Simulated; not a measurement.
Single-point calculation of Rb

The run: single-point calculation of Rb (slab, 2 atoms in the cell). Method and program: DFT PBE, scalar-relativistic, plane waves, PAW, no spin polarisation.

The structure derives from an entry of the Crystallography Open Database. It belongs to a series of runs on one base structure; here: the slab alone at its places under the adsorbate. Figures and captions count atoms from 1; the log counts them from 0 in places.

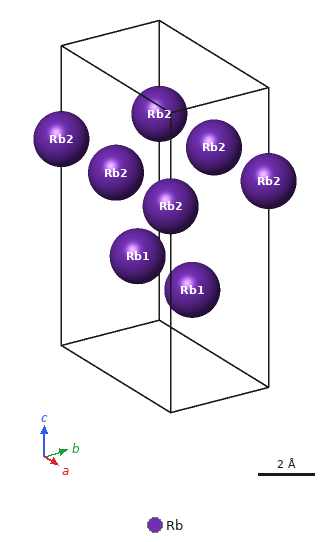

**Figure 1.** The structure as given in the input (spheres-only view of the 2 × 1 repeat of the cell, with the vacuum cut short, seen slightly off an axis; atoms are numbered from 1 in the order of the input).

**Input**
```yaml
crystal:
  lattice:
    - [4.86013457, 0.0, 0.0]
    - [-1.62004486, 4.58217881, 0.0]
    - [0.0, 0.0, 24.5282834651]
  atoms:
    - { symbol: Rb, position: [0.4999999998, 0.5000000002, 0.3465387218] }
    - { symbol: Rb, position: [0.0, 0.0, 0.5191125558] }
basis:
  ecutwfc: 420.0
  fft_grid_basis: typed
kpoints:
  mp_grid: { grid: [6, 6, 1] }
hamiltonian:
  xc: pbe
scf:
  occupations: { method: gaussian, width: 0.1 }
output:
  forces: true
  eigenvalues: true
  write_density: true
  volumetric_format: npy
efield:
  axis: 3
  dipole_correction: true
  ramp_width: 0.04
```

Run on 1 thread of Arm Neoverse V2, 24 GiB of memory available, shared host.

Launch command:
```bash
dft run input.yaml --threads 1 --pin off --max-ram 2211MiB --backend cpu --events-out ev --progress --plain --runs-dir out
```

**Output**
```
Engine: dft, aarch64-unknown-linux-gnu
Pseudopotentials: kind: paw
Pseudopotential: Rb, paw, valence charge 9, recommended cutoff 420 eV (normal), Rb.paw
Functional definition: PBE
  parameter kappa = 0.804
  parameter beta = 0.06672455060314922
  exchange = pbe_x(kappa = kappa, mu = beta*pi^2/3)
  correlation = pbe_c(beta = beta)
Crystal: 2 atoms, lattice volume = 546.245 Å³
Basis set: ecut = 420 eV, 10665 PW (Γ), exchange–correlation on 72×72×360 points (8 copies of the dense FFT grid, shifted against one another)
Bands: 13, of which v1, the nominal top of the filled ones, is band 9 counted from 1 (8 counted from 0)
Symmetry: 4 space group operations
k-points: 13 of 36
Non-local potential: Rb, projectors of the file, l = 0: 3, l = 1: 2, l = 2: 2
PAW form: soft (Blöchl's): semilocal exchange-correlation on the pseudo side does not see the compensation charge
PAW one-centre angular grid: Rb, 110 points (default); XC on 64 Gauss nodes
Initial density: superposition of atomic densities (neutral atoms: chi_scale 0, normalization atom), corrected by the library's trained network
Initial wavefunctions: pseudopotential atomic-orbital guess
Functional: x = pbe(κ = 0.804, μ = 0.2195149727645171), c = pbe(β = 0.06672455060314922)
SCF iter   1: F=—  HF=-6534.463518 eV  |F-HF|=—  |Δ(HF+E_count)|=         —  Δρ=6.36e-4  dr2=3.69e-2  ethr=1.77e-3  p=-0.000 e·Å  D=-8.48e-9 V/Å  ΔV_dip=0.00 eV  dr2_dipole=9.18e-8  V_vac-E_F(+/−)=2.24/2.24 eV  ⟨swp⟩=9.7  Hψ=1268  notcnv=0
efield: sawtooth ramp at fractional position 0.9128 (placed from the atoms, in the widest stretch of the axis that holds none; the zero of the levels goes with the place), width 0.0400; the density the first Hamiltonian is built on has a dipole p = -0.000 e·Å; the dipole correction subtracts the counter field D = -8.48e-9 V/Å, which shifts the + side's vacuum level by +0.00 eV against the − side's; the planar-averaged density in the ramp window peaks in size at 8.2e-7 e/Å³
preconditioner: auto → LDOS  [metal: Δε(μ)=0.057 eV  Ē_g=1.913 eV  σ=0.100 eV  W_gap=0.31  n_scr=32 (ndim 8)  ℏωp=2.2 eV  f_vac=0.584  D(μ)=2.97/eV (n_scr^D=6)  β→1.0]
SCF iter   2: F=—  HF=-6534.460280 eV  |F-HF|=—  |Δ(HF+E_count)|=   3.24e-3  Δρ=3.25e-4  dr2=8.41e-4  ethr=2.05e-4  p=-0.000 e·Å  D=-7.55e-6 V/Å  ΔV_dip=0.00 eV  dr2_dipole=2.37e-8  V_vac-E_F(+/−)=2.27/2.27 eV  ⟨swp⟩=2.2  Hψ=338  notcnv=0
SCF iter   3: F=—  HF=-6534.460446 eV  |F-HF|=—  |Δ(HF+E_count)|=   1.66e-4  Δρ=2.21e-4  dr2=7.04e-4  ethr=4.67e-6  p=-0.000 e·Å  D=-3.11e-6 V/Å  ΔV_dip=0.00 eV  dr2_dipole=1.68e-8  V_vac-E_F(+/−)=2.26/2.26 eV  ⟨swp⟩=2.5  Hψ=287  notcnv=0
SCF iter   4: F=—  HF=-6534.460315 eV  |F-HF|=—  |Δ(HF+E_count)|=   1.31e-4  Δρ=2.98e-5  dr2=1.32e-5  ethr=3.91e-6  p=-0.000 e·Å  D=-1.29e-6 V/Å  ΔV_dip=0.00 eV  dr2_dipole=3.22e-9  V_vac-E_F(+/−)=2.26/2.26 eV  ⟨swp⟩=2.0  Hψ=246  notcnv=0
SCF iter   5: F=—  HF=-6534.460372 eV  |F-HF|=—  |Δ(HF+E_count)|=   5.62e-5  Δρ=8.44e-6  dr2=1.38e-6  ethr=7.33e-8  p=0.000 e·Å  D=9.89e-8 V/Å  ΔV_dip=-0.00 eV  dr2_dipole=1.15e-10  V_vac-E_F(+/−)=2.26/2.26 eV  ⟨swp⟩=2.4  Hψ=273  notcnv=0
SCF iter   6: F=—  HF=-6534.460372 eV  |F-HF|=—  |Δ(HF+E_count)|=   7.79e-7  Δρ=2.98e-6  dr2=3.93e-7  ethr=7.67e-9  p=0.000 e·Å  D=2.13e-7 V/Å  ΔV_dip=-0.00 eV  dr2_dipole=3.52e-11  V_vac-E_F(+/−)=2.26/2.26 eV  ⟨swp⟩=2.8  Hψ=263  notcnv=0
SCF iter   7: F=-6534.460372 eV  HF=-6534.460372 eV  |F-HF|=9.71e-9  |Δ(HF+E_count)|=   8.43e-8  Δρ=1.74e-6  dr2=5.88e-8  ethr=5.56e-10  p=0.000 e·Å  D=1.74e-7 V/Å  ΔV_dip=-0.00 eV  dr2_dipole=7.66e-12  V_vac-E_F(+/−)=2.26/2.26 eV  ⟨swp⟩=6.1  Hψ=991  notcnv=0
SCF 1 converged in 7 iterations: F = -6534.460372 eV  dr2 = 5.88e-8
  greatest PAW one-centre occupation: 0.975 electrons in one spin orbital (limit 2), on the Rb atom at site 1 (counted from 0), in its partial waves of l = 0
SCF converged after 7 iterations
Free energy (F): -6534.460372 eV
Harris-Foulkes:  -6534.460372 eV  (|F-HF|=9.71e-9)
Internal energy: -6534.443869 eV  (E = F + TS)
E sigma→0 (E₀):  -6534.452121 eV
Entropy (-TS):   -0.016503 eV (-8.252 meV/atom)
Fermi energy:    -0.768699 eV
Dipole field:    D = -0.000002 V/Å  (p = -0.000006 e·Å, saw-weighted, corrected)
Work function:   Φ+ = 2.2557 eV   Φ− = 2.2556 eV
Levels:          The Fermi level and band energies are counted from a zero that moves with the ramp; work functions are not
--- Per-component energies (eV) ---
  E_band       = -290.577983
  E_kinetic    = 380.986441
  E_local      = -3998.479730  (includes V_loc(G=0)·N_el)
  E_nonlocal   = 347.152068
  E_hartree    = 1661.714276
  E_xc         = -258.059126
  E_vxc        = -269.716551  (∫ρ·V_xc dr)
  E_paw        = -5236.033269  (= ΣΔE_a)
  E_vpaw       = -73.934051  (= ΣTr[D̂ρ^β])
  E_aug_tail   = -0.000002  (compensation charges beyond the density's cutoff)
  E_efield     = 0.000000  (sawtooth field / dipole correction)
  E_vefield    = 0.000000  (∫n·V_field dr)
  E_ewald      = 568.275473
  E_smearing   = -0.016503  (= −TS)
  E_closure    = 0.000000  (closes the sum)
  Σ components = -6534.460372   (vs F -6534.460372, Δ=0.00e0)
--- Forces (eV/Å), atoms counted from 1 ---
  atom   1  Rb     0.00000000    -0.00000000     0.02821878
  atom   2  Rb     0.00000000     0.00000000    -0.02821916
  max |Σ_I F_I| component: 3.82e-7 eV/Å
--- Band table (eV; the first three rows and the last of 13) ---
  k-point 0: bands = ["-29.9160", "-29.9148", "-14.0323", "-13.9977", "-13.9627", "-13.9530", "-13.9496", "-13.9495", "-2.4864", "-1.6236", "-0.1961", "0.5068", "1.2249"]
  k-point 1: bands = ["-29.9153", "-29.9142", "-14.0284", "-13.9993", "-13.9749", "-13.9704", "-13.9550", "-13.9520", "-2.2422", "-1.3785", "-0.0643", "0.6857", "1.3922"]
  k-point 2: bands = ["-29.9139", "-29.9133", "-14.0232", "-14.0168", "-14.0042", "-13.9957", "-13.9560", "-13.9537", "-1.5596", "-0.7101", "0.3150", "0.5670", "1.1874"]
  k-point 12: bands = ["-29.9116", "-29.9106", "-14.0436", "-14.0346", "-14.0127", "-14.0009", "-13.9896", "-13.9885", "-0.2252", "0.1000", "0.3719", "0.8423", "0.9941"]
```

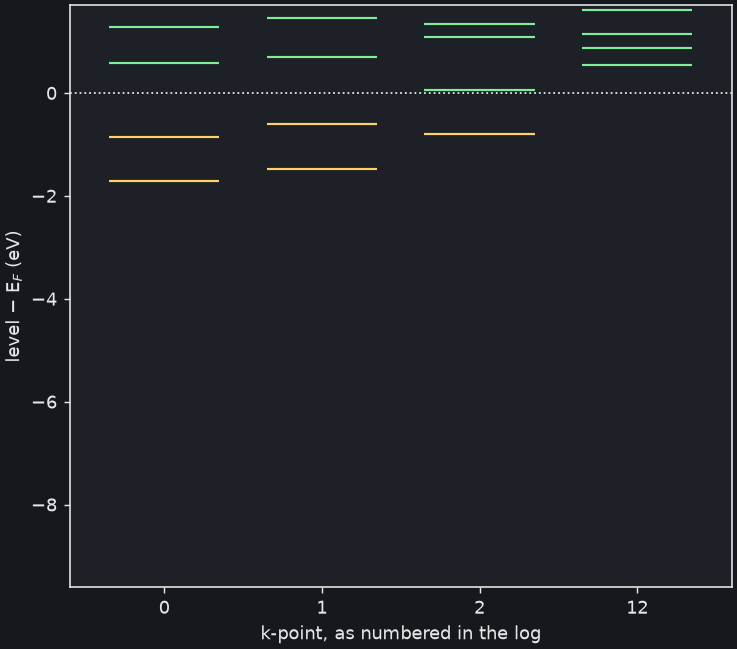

**Figure 2.** Kohn–Sham levels near the Fermi level (dotted) at the few k-points that the log prints; levels within 0.02 eV of each other stand side by side. The system is metallic on the full mesh.

**Key numbers**

```tsv
quantity	value
outcome	converged
electrons treated	18
free energy	−6534.4604 eV
work function, top face	2.26 eV
work function, bottom face	2.26 eV
Fermi energy	−0.769 eV
gap on the k-point mesh	none (metallic)
work function (upper face)	2.26 eV
largest force (length of the vector)	0.028 eV/Å
wall time	6 s
peak memory	0.5 GiB
```
